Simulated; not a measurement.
# Vibrational modes of CaC₂

CaC₂ (space group I4/mmm, No. 139), a = 3.821 Å and c = 6.338 Å. The arrows show how the atoms move in two of the vibrations at the zone centre; half a period later all arrows turn round. Modes computed with PBEsol by linear response, at the computed lattice constants.

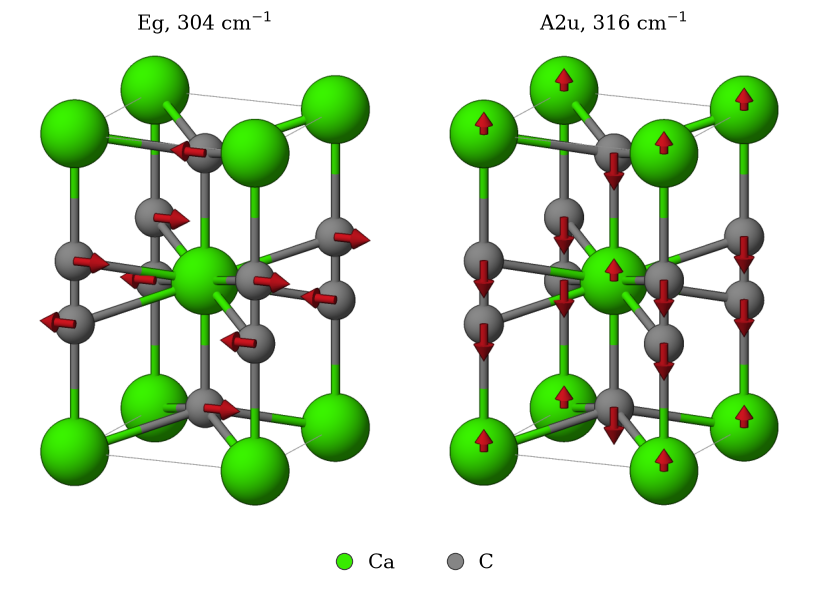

- The Eg mode at 304 cm⁻¹ is twofold, so the motion can also point elsewhere; in it the Ca atom stays at rest and the C atoms move. It is seen in Raman scattering.
- The A2u mode at 316 cm⁻¹: C has 63 % of the kinetic energy. It absorbs infrared light.
- The electric field that a polar vibration sets up near the zone centre splits off a longitudinal mode at a higher frequency, which isn't drawn here.

Whether CaC₂ takes this structure at room conditions isn't tested here.

Cost of the run (DFPT phonons and Raman tensors, PBEsol, CaC2, 3 atoms, k-mesh 12×12×12, cutoff 1115.7 eV): 5.9 min of wall time on 4 threads of Arm Neoverse V2, shared host.
